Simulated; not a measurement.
# Lattice vibrations of NbAs along high-symmetry lines

NbAs (space group I4₁md, No. 109), with a = 3.439 Å and c = 11.591 Å. Frequencies computed with PBEsol by density-functional perturbation theory on 2 × 2 × 2 wavevectors (a plane-wave cutoff of 420 eV and 20 × 20 × 20 k-points), at the computed lattice constants. The density of states is smoothed a little.

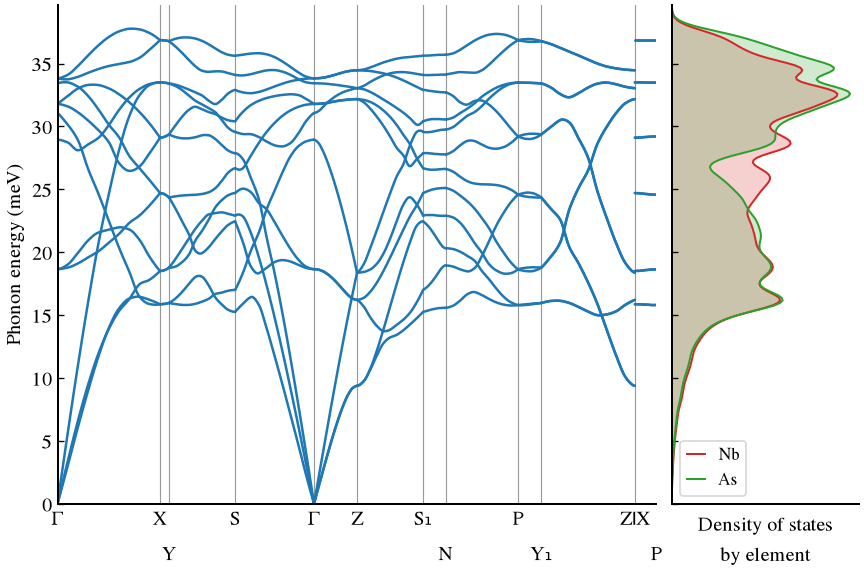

The top of the dispersion is 37.8 meV, reached between X and Γ, about 30 % of the way from X. Along Γ–Z, for example, the two lowest branches coincide: they are the transverse acoustic pair, which reaches 9.4 meV at Z. At 300 K the thermal energy kT corresponds to 25.9 meV; the harmonic heat capacity then reaches 91 % of the classical 3R per mole of atoms. The zero-point energy comes to 39 meV per atom.

Cost of the run (DFPT phonons, PBEsol, NbAs, 4 atoms, k-mesh 20×20×20, cutoff 420 eV, q-mesh 2×2×2): 35 s of wall time on 1 × NVIDIA GB200 (shared by up to 2 runs) with 16 threads of Arm Neoverse V2, shared host.
